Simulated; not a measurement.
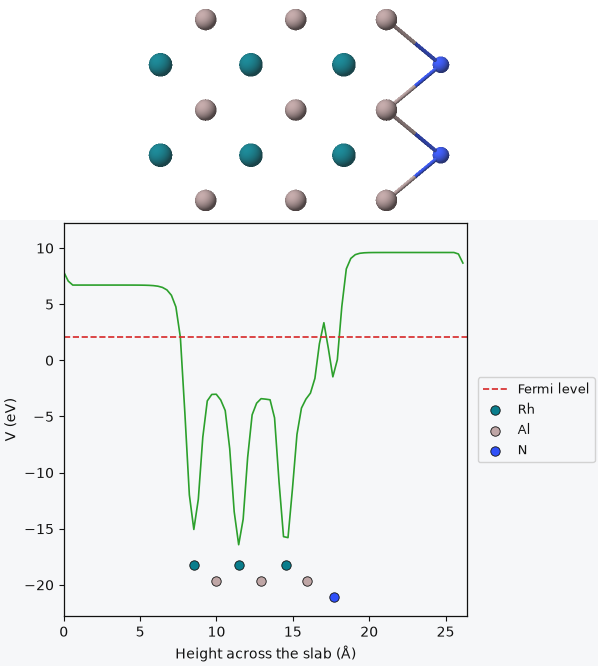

Plane-averaged electrostatic potential energy of an electron across the slab; circles at the bottom mark the heights of the atoms. The structure is drawn too.

The input:

```
crystal:
  lattice:
    - [2.9717059234, 0.0, 0.0]
    - [0.0, 2.9717059234, 0.0]
    - [0.0, 0.0, 26.4292648086]
  atoms:
    - { symbol: Rh, position: [0.5, 0.5, 0.3216131838] }
    - { symbol: Al, position: [0.0, 0.0, 0.3778331722] }
    - { symbol: Rh, position: [0.5, 0.5, 0.4340531607] }
    - { symbol: Al, position: [0.0, 0.0, 0.489776705] }
    - { symbol: Rh, position: [0.5, 0.5, 0.5496320578] }
    - { symbol: Al, position: [0.0, 0.0, 0.6025619428] }
    - { symbol: "N", position: [0.5, 0.5, 0.6702722041] }
basis:
  ecutwfc: 420
kpoints:
  mp_grid: { grid: [10, 10, 1] }
hamiltonian:
  xc: pbesol
scf:
  occupations: { method: gaussian, width: 0.1 }
output:
  forces: true
  stress: true
  eigenvalues: true
  write_density: true
  write_potential: true
  elf: true
  volumetric_format: npy
efield:
  axis: 3
  dipole_correction: true
  ramp_width: 0.04
```

Command:
```bash
dft run input.yaml --threads 1 --pin off --max-ram 3072MiB --backend cpu --events-out ev --progress --plain --runs-dir out
```

Q: Read off the work function of each face.

A: The work function is 7.55 eV at the right face and 4.65 eV at the left.

Q: Do the two faces differ, and what does that say about the slab's dipole?

A: The vacuum level is 2.90 eV higher at the right than at the left, so the slab carries a dipole along its normal; the ramp in the vacuum, at or near the edge of the plot, is the dipole correction that keeps each side flat.

Q: How thick are slab and vacuum?

A: The outermost atoms are 9.2 Å apart, which leaves 17.2 Å of vacuum in a cell 26.4 Å high.

The electron count is odd and the run has no spin polarisation, so a magnetic state may lie lower. The atoms aren't at rest in this cell (largest force 3.2 eV/Å), so the relaxed material can differ.

Cost: the PBEsol single point behind this (7 atoms in its input) needed 30 s of wall time on one thread (processor not recorded). The program was a development build.
